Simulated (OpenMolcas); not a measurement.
**Mn⁴⁺ among point charges: CASSCF and CASPT2 levels and susceptibility**

How does a field of 4 point charges split the states of Mn⁴⁺, and what χT follows?

Program: OpenMolcas 26.06. Level of theory: state-averaged CASSCF and CASPT2, spin-orbit coupling by RASSI with atomic mean-field integrals. These are calculated values, not measurements, unless marked.

## (1) What is computed

```
Species                           : Mn⁴⁺ (manganese, Z = 25, 21 electrons)
Basis                             : ANO-RCC-VDZP [5s4p2d1f], 34 functions
Scalar Hamiltonian                : DKH2, point nucleus
Inactive shells                   : 1s 2s 2p 3s 3p
Active space                      : 3 electrons in 5 orbitals (3d)
Some configurations of this space : 3d3
Orbitals                          : optimised for each spin and parity, averaged over all roots
```

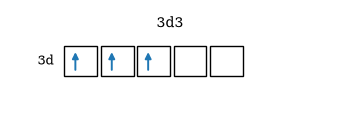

The shells outside the core, filled by Hund's rule for the drawing.

The ion sits among 4 point charges of -2.4 e arranged as a tetrahedron (Td), 1.99 Å from the ion.

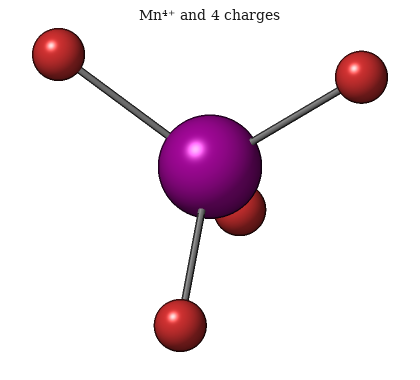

The ion and the point charges (red).

The work runs as a chain of OpenMolcas steps in one folder; each step below is one input file. Labels, J, g values, rates, χT and fits are worked out afterwards by a script from the matrices that RASSI stores.

## (2) Basis and integrals

Input file a.inp:

```
&GATEWAY
Coord
1

Mn 0.0 0.0 0.0
Basis=ANO-RCC-VDZP
Group=NoSym
NoMove
AngMom=0.0 0.0 0.0
AMFI
XField
4 Angstrom 0
1.148927 1.148927 1.148927 -2.400000
1.148927 -1.148927 -1.148927 -2.400000
-1.148927 1.148927 -1.148927 -2.400000
-1.148927 -1.148927 1.148927 -2.400000
&SEWARD
```

Run with:

```console
OMP_NUM_THREADS=1 MOLCAS_MEM=1689 MOLCAS_PROJECT=a pymolcas a.inp > a.log
```

The program printed:

```text
Basis set label: MN.ANO-RCC...5S4P2D1F.

      Electronic valence basis set:
      ------------------
      Associated Effective Charge  25.000000 au
      Associated Actual Charge     25.000000 au
      Nuclear Model: Point charge

      Shell  nPrim  nBasis  Cartesian Spherical Contaminant
         s      21       5        X
         p      15       4        X
         d      10       2                 X
         f       6       1                 X
                  Relativistic Douglas-Kroll-Hess integrals:
                    - DKH order of Hamiltonian: 2
                    - DKH order of Properties : 0
                  Atomic mean-field integrals
```

## (3) Reference wave functions, quartets, 10 roots

Input file a.inp:

```
&RASSCF
FileOrb=start.orb
Symmetry=1
Spin=4
nActEl=3 0 0
Inactive=9
Ras2=5
CIRoot=10 10 1
SDav=10
CIMx=300
Iter=120 100
PrWF=0.3
OrbListing=Nothing
MaxOrb=0
>>> COPY $Project.JobIph JOB001
```

Run with:

```console
OMP_NUM_THREADS=1 MOLCAS_MEM=1689 MOLCAS_PROJECT=a pymolcas a.inp > a.log
```

start.orb holds the contracted functions of the basis, ordered by shell, or the orbitals of the step before.

The program printed, cut to the lines that bear on the results:

```text
[...]
      Number of active orbitals                  5
[...]
      Spin quantum number                      1.5
[...]
      Active orbitals                            5
[...]
      Number of CSFs                            10
      Number of root(s) required                10
[...]
      Convergence after  9 iterations
[...]
      Natural orbitals and occupation numbers for root  1
      sym 1:   0.031255   0.968745   1.000000   0.031255   0.968745
      Natural orbitals and occupation numbers for root  2
      sym 1:   0.921732   0.078268   1.000000   0.078268   0.921732
      Natural orbitals and occupation numbers for root  3
      sym 1:   0.020474   0.979526   1.000000   0.020474   0.979526
::    RASSCF root number  1 Total energy:  -1163.76980319
::    RASSCF root number  2 Total energy:  -1163.76980319
::    RASSCF root number  3 Total energy:  -1163.76980319
[...]
::    RASSCF root number  7 Total energy:  -1163.75911708
::    RASSCF root number  8 Total energy:  -1163.67502199
::    RASSCF root number  9 Total energy:  -1163.67502199
::    RASSCF root number 10 Total energy:  -1163.67502199
```

## (4) CASSCF: doublets, 40 roots

Input file a.inp:

```
&RASSCF
FileOrb=start.orb
Symmetry=1
Spin=2
nActEl=3 0 0
Inactive=9
Ras2=5
CIRoot=40 40 1
SDav=40
CIMx=300
Iter=120 100
PrWF=0.3
OrbListing=Nothing
MaxOrb=0
>>> COPY $Project.JobIph JOB002
```

The program printed, cut to the lines that bear on the results:

```text
[...]
      Number of active orbitals                  5
[...]
      Spin quantum number                      0.5
[...]
      Active orbitals                            5
[...]
      Number of CSFs                            40
      Number of root(s) required                40
[...]
      Convergence after  7 iterations
[...]
      Natural orbitals and occupation numbers for root  1
      sym 1:   0.393743   0.432487   1.148692   0.324903   0.700175
      Natural orbitals and occupation numbers for root  2
      sym 1:   0.334935   0.442519   1.148692   0.373679   0.700175
      Natural orbitals and occupation numbers for root  3
      sym 1:   0.540279   0.483524   0.819379   0.492168   0.664650
::    RASSCF root number  1 Total energy:  -1163.67511061
::    RASSCF root number  2 Total energy:  -1163.67511061
::    RASSCF root number  3 Total energy:  -1163.67478114
[...]
::    RASSCF root number 27 Total energy:  -1163.63092805
::    RASSCF root number 28 Total energy:  -1163.63092805
::    RASSCF root number 29 Total energy:  -1163.55351077
::    RASSCF root number 30 Total energy:  -1163.55351077
```

## (5) RASSI: spin-orbit coupling between the states

Input file a.inp:

```
&RASSI
NrOfJobIphs=2 10 40
1 2 3 4 5 6 7 8 9 10
1 2 3 4 5 6 7 8 9 10 11 12 13 14 15 16 17 18 19 20 21 22 23 24 25 26 27
28 29 30 31 32 33 34 35 36 37 38 39 40
IphNames
JOB001
JOB002
EJob
SpinOrbit
DIPRint=1.0
SOCoupling=1000.0
Subsets=2
Property=9
'ANGMOM' 1 'ANGMOM' 2 'ANGMOM' 3 'MLTPL  1' 1 'MLTPL  1' 2 'MLTPL  1' 3
'AMFI' 1 'AMFI' 2 'AMFI' 3
SOProperty=3
'ANGMOM' 1 'ANGMOM' 2 'ANGMOM' 3
```

The program printed:

```text
SPIN-FREE ENERGIES:
  (Shifted by EMIN (a.u.) =      -1163.7698031877)

 SF State       Relative EMIN(au)   Rel lowest level(eV)    D:o, cm**(-1)      L_eff

     1             0.0000000000        0.0000000000              0.0000         3.0
     2             0.0000000000        0.0000000000              0.0000         3.0
     3             0.0000000000        0.0000000000              0.0000         3.0
     4             0.0047650028        0.1296623322           1045.7972         3.0
     5             0.0047650028        0.1296623322           1045.7972         3.0
     6             0.0047650028        0.1296623322           1045.7972         3.0
     7             0.0106861044        0.2907837154           2345.3288         3.0
    11             0.0946925792        2.5767163467          20782.6189         4.0
    12             0.0946925792        2.5767163467          20782.6189         4.0
    10             0.0947811952        2.5791277110          20802.0679         1.0
     8             0.0947811952        2.5791277110          20802.0679         1.0
     9             0.0947811952        2.5791277110          20802.0679         1.0
    13             0.0950220429        2.5856815103          20854.9278         4.0
    14             0.0950220429        2.5856815103          20854.9278         4.0
    15             0.0950220429        2.5856815103          20854.9278         4.0
    16             0.0964494762        2.6245239497          21168.2132         4.0
    17             0.0964494762        2.6245239497          21168.2132         4.0
    18             0.0964494762        2.6245239497          21168.2132         4.0
    19             0.0978720752        2.6632348416          21480.4376         4.0
    20             0.1240147555        3.3746134126          27218.0928         3.0
    21             0.1240147555        3.3746134126          27218.0928         3.0
    22             0.1240147555        3.3746134126          27218.0928         3.0
    23             0.1255819948        3.4172601659          27562.0620         5.0
    24             0.1255819948        3.4172601659          27562.0620         5.0
    25             0.1255819948        3.4172601659          27562.0620         5.0
    26             0.1265067675        3.4424245135          27765.0262         4.9
    27             0.1265067675        3.4424245135          27765.0262         4.9
    28             0.1265696833        3.4441365406          27778.8346         4.9
    29             0.1265696833        3.4441365406          27778.8346         4.9
    30             0.1265696833        3.4441365406          27778.8346         4.9
    31             0.1308600669        3.5608838241          28720.4649         4.0
    32             0.1308600669        3.5608838241          28720.4649         4.0
    33             0.1308600669        3.5608838241          28720.4649         4.0
    34             0.1377510423        3.7483968189          30232.8592         2.1
    35             0.1377510423        3.7483968189          30232.8592         2.1
    36             0.1388751396        3.7789850624          30479.5701         2.3
    37             0.1388751396        3.7789850624          30479.5701         2.3
    38             0.1388751396        3.7789850624          30479.5701         2.3
    39             0.2162924150        5.8856164454          47470.6980         3.0
    40             0.2162924150        5.8856164454          47470.6980         3.0
Eigenvalues of complex Hamiltonian:
   -----------------------------------
  (Shifted by EMIN (a.u.) =      -1163.7698031877)

 SO State       Relative EMIN(au)   Rel lowest level(eV)    D:o, cm**(-1)     J-value

     1            -0.0025593523        0.0000000000              0.0000         1.5
     2            -0.0025593523        0.0000000000              0.0000         1.6
     3            -0.0025593523        0.0000000000              0.0000         1.6
     4            -0.0025593523        0.0000000000              0.0000         1.6
     5            -0.0017250912        0.0227014019            183.0992         2.1
     6            -0.0017250912        0.0227014019            183.0992         2.1
     7             0.0001328441        0.0732583972            590.8688         2.5
     8             0.0001328441        0.0732583972            590.8688         2.5
     9             0.0001328441        0.0732583972            590.8688         2.7
    10             0.0001328441        0.0732583972            590.8688         2.7
    11             0.0019978955        0.1240090299           1000.2003         3.2
    12             0.0019978955        0.1240090299           1000.2003         3.2
    13             0.0041239701        0.1818624688           1466.8197         2.6
    14             0.0041239701        0.1818624688           1466.8197         2.6
    15             0.0041384937        0.1822576762           1470.0073         2.6
    16             0.0041384937        0.1822576762           1470.0073         2.6
    17             0.0041384937        0.1822576762           1470.0073         2.6
    18             0.0041384937        0.1822576762           1470.0073         2.5
    19             0.0055623207        0.2210019813           1782.5012         3.2
    20             0.0055623207        0.2210019813           1782.5012         3.2
    21             0.0062332193        0.2392580617           1929.7464         3.8
    22             0.0062332193        0.2392580617           1929.7464         3.8
    23             0.0062332193        0.2392580617           1929.7464         3.0
    24             0.0062332193        0.2392580617           1929.7464         3.0
    25             0.0115223193        0.3831818046           3090.5697         2.9
    26             0.0115223193        0.3831818046           3090.5697         3.6
    27             0.0115223193        0.3831818046           3090.5697         3.6
    28             0.0115223193        0.3831818046           3090.5697         2.9
    29             0.0929707332        2.5995060552          20966.4303         0.4
    30             0.0929707332        2.5995060552          20966.4303         0.4
    31             0.0935353733        2.6148706939          21090.3545         2.3
    32             0.0935353733        2.6148706939          21090.3545         2.3
    33             0.0935353733        2.6148706939          21090.3545         2.7
    34             0.0935353733        2.6148706939          21090.3545         2.6
    35             0.0935591646        2.6155180891          21095.5761         2.8
    36             0.0935591646        2.6155180891          21095.5761         2.8
    37             0.0937116067        2.6196662507          21129.0332         1.9
    38             0.0937116067        2.6196662507          21129.0332         1.8
    39             0.0937116067        2.6196662507          21129.0332         1.8
    40             0.0937116067        2.6196662507          21129.0332         1.9
    41             0.0953369439        2.6638939298          21485.7535         2.9
Weights of the five most important spin-orbit-free states for each spin-orbit state.

 SO State  Total energy (au)           Spin-free states, spin, and weights
 -------------------------------------------------------------------------------------------------------
    1        -0.002559       3 1.5  0.3386    2 1.5  0.2887    1 1.5  0.2443    4 1.5  0.0519    6 1.5  0.0447
    2        -0.002559       1 1.5  0.3302    2 1.5  0.2926    3 1.5  0.2487    6 1.5  0.0498    5 1.5  0.0486
    3        -0.002559       2 1.5  0.3339    3 1.5  0.3031    1 1.5  0.2346    4 1.5  0.0618    6 1.5  0.0341
    4        -0.002559       1 1.5  0.3529    3 1.5  0.2717    2 1.5  0.2469    5 1.5  0.0603    6 1.5  0.0384
    5        -0.001725       2 1.5  0.3209    3 1.5  0.3209    1 1.5  0.3209    6 1.5  0.0123    5 1.5  0.0123
    6        -0.001725       3 1.5  0.3209    2 1.5  0.3209    1 1.5  0.3209    6 1.5  0.0123    5 1.5  0.0123
    7         0.000133       1 1.5  0.4279    3 1.5  0.3284    2 1.5  0.0923    6 1.5  0.0553    5 1.5  0.0535
    8         0.000133       3 1.5  0.3919    1 1.5  0.2794    2 1.5  0.1773    6 1.5  0.0598    5 1.5  0.0494
    9         0.000133       2 1.5  0.4838    1 1.5  0.2520    3 1.5  0.1128    4 1.5  0.0626    5 1.5  0.0425
   10         0.000133       2 1.5  0.3781    3 1.5  0.2984    1 1.5  0.1722    4 1.5  0.0573    5 1.5  0.0507
   11         0.001998       2 1.5  0.3000    3 1.5  0.3000    1 1.5  0.3000    4 1.5  0.0331    6 1.5  0.0331
   12         0.001998       3 1.5  0.3000    2 1.5  0.3000    1 1.5  0.3000    5 1.5  0.0331    6 1.5  0.0331
```

Time for these steps: 11 s (1 thread of Arm Neoverse V1, shared host).

Spin-free states, with their symmetry labels:

| state | degeneracy | E (cm-1) | free-ion L (%) |
| --- | --- | --- | --- |
| 4T1 | 3 | 0 | F (100) |
| 4T2 | 3 | 1046 | F (100) |
| 4A2 | 1 | 2345 | F (100) |
| 2E | 2 | 20783 | G (94) |
| 4T1 | 3 | 20802 | P (100) |
| 2T2 | 3 | 20855 | G (99) |
| 2T1 | 3 | 21168 | G (97) |
| 2A1 | 1 | 21480 | G (100) |
| 2T1 | 3 | 27218 | P (63) |
| 2T1 | 3 | 27562 | H (99) |
| 2E | 2 | 27765 | H (95) |
| 2T2 | 3 | 27779 | H (94) |
| 2T1 | 3 | 28720 | H (63) |
| 2E | 2 | 30233 | D (97) |
| 2T2 | 3 | 30480 | D (93) |
| 2T1 | 3 | 47471 | F (100) |
| 2T2 | 3 | 47599 | F (100) |
| 2A2 | 1 | 47845 | F (100) |
| 2T2 | 3 | 74210 | D (100) |
| 2E | 2 | 74501 | D (100) |

With spin-orbit coupling:

```json
{"E (cm-1)": "0.0", "Degeneracy": "4", "Label": "Γ8", "2S+1": "4", "g": ""}
{"E (cm-1)": "183.1", "Degeneracy": "2", "Label": "Γ7", "2S+1": "4", "g": "1.70 1.70 1.70"}
{"E (cm-1)": "590.9", "Degeneracy": "4", "Label": "Γ8", "2S+1": "4", "g": ""}
{"E (cm-1)": "1000", "Degeneracy": "2", "Label": "Γ6", "2S+1": "4", "g": "2.34 2.34 2.34"}
{"E (cm-1)": "1467", "Degeneracy": "2", "Label": "Γ7", "2S+1": "4", "g": "3.70 3.70 3.70"}
{"E (cm-1)": "1470", "Degeneracy": "4", "Label": "Γ8", "2S+1": "4", "g": ""}
{"E (cm-1)": "1783", "Degeneracy": "2", "Label": "Γ6", "2S+1": "4", "g": "0.34 0.34 0.34"}
{"E (cm-1)": "1930", "Degeneracy": "4", "Label": "Γ8", "2S+1": "4", "g": ""}
{"E (cm-1)": "3091", "Degeneracy": "4", "Label": "Γ8", "2S+1": "4", "g": ""}
{"E (cm-1)": "20966", "Degeneracy": "2", "Label": "Γ6", "2S+1": "4", "g": "2.66 2.66 2.66"}
{"E (cm-1)": "21090", "Degeneracy": "4", "Label": "Γ8", "2S+1": "2", "g": ""}
{"E (cm-1)": "21096", "Degeneracy": "2", "Label": "Γ7", "2S+1": "2", "g": "2.63 2.63 2.63"}
{"E (cm-1)": "21129", "Degeneracy": "4", "Label": "Γ8", "2S+1": "4", "g": ""}
{"E (cm-1)": "21486", "Degeneracy": "2", "Label": "Γ6", "2S+1": "2", "g": "1.70 1.70 1.70"}
{"E (cm-1)": "21556", "Degeneracy": "4", "Label": "Γ8", "2S+1": "4", "g": ""}
{"E (cm-1)": "21562", "Degeneracy": "2", "Label": "Γ7", "2S+1": "4", "g": "2.66 2.66 2.66"}
{"E (cm-1)": "21663", "Degeneracy": "4", "Label": "Γ8", "2S+1": "2", "g": ""}
{"E (cm-1)": "21868", "Degeneracy": "4", "Label": "Γ8", "2S+1": "2", "g": ""}
{"E (cm-1)": "22086", "Degeneracy": "2", "Label": "Γ6", "2S+1": "2", "g": "3.67 3.67 3.67"}
{"E (cm-1)": "27580", "Degeneracy": "2", "Label": "Γ6", "2S+1": "2", "g": "1.53 1.53 1.53"}
{"E (cm-1)": "27748", "Degeneracy": "4", "Label": "Γ8", "2S+1": "2", "g": ""}
{"E (cm-1)": "27914", "Degeneracy": "4", "Label": "Γ8", "2S+1": "2", "g": ""}
{"E (cm-1)": "28326", "Degeneracy": "2", "Label": "Γ6", "2S+1": "2", "g": "3.92 3.92 3.92"}
{"E (cm-1)": "28375", "Degeneracy": "4", "Label": "Γ8", "2S+1": "2", "g": ""}
```

Principal g values are given for doublets only; a zero marks a field direction without first-order Zeeman splitting.

Powder χT (cm³ K/mol): 0.13 at 2 K, 0.13 at 5 K, 0.14 at 10 K, 0.16 at 20 K, 0.21 at 50 K, 0.31 at 100 K, 0.42 at 150 K, 0.53 at 200 K, 0.65 at 250 K, 0.76 at 300 K.

A ligand-field fit to the states below 45000 cm-1 gives 10Dq = -1310 cm-1, B = 1331 cm-1 and C = 5008 cm-1 (C/B = 3.76), with a deviation of 31 cm-1.

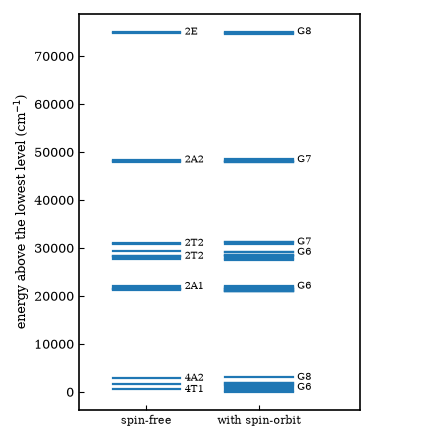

The states in the field without (left) and with (right) spin-orbit coupling.

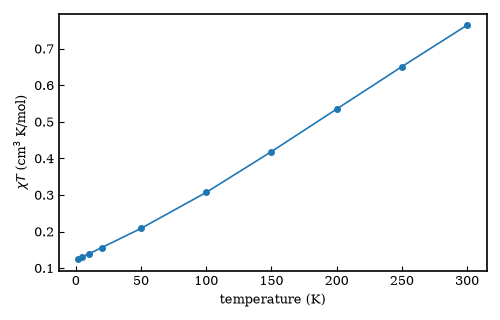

χT against temperature.

Orbitals of the lowest block (energies include the constant potential of the surroundings):

| shell | space | energy (hartree) | mean occupation | ⟨r²⟩ (bohr²) |
| --- | --- | --- | --- | --- |
| 1s | inactive | -242.1368 | 2.000 | 0.00495 |
| 2s | inactive | -29.2432 | 2.000 | 0.0909 |
| 2p | inactive | -24.5973 | 6.000 | 0.0744 |
| 3s | inactive | -3.4452 | 2.000 | 0.817 |
| 3p | inactive | -2.0249 | 6.000 | 0.896 |
| 3d | RAS2 |  | 3.000 | 1.14 |

(Part 1 of 2 ends here.)
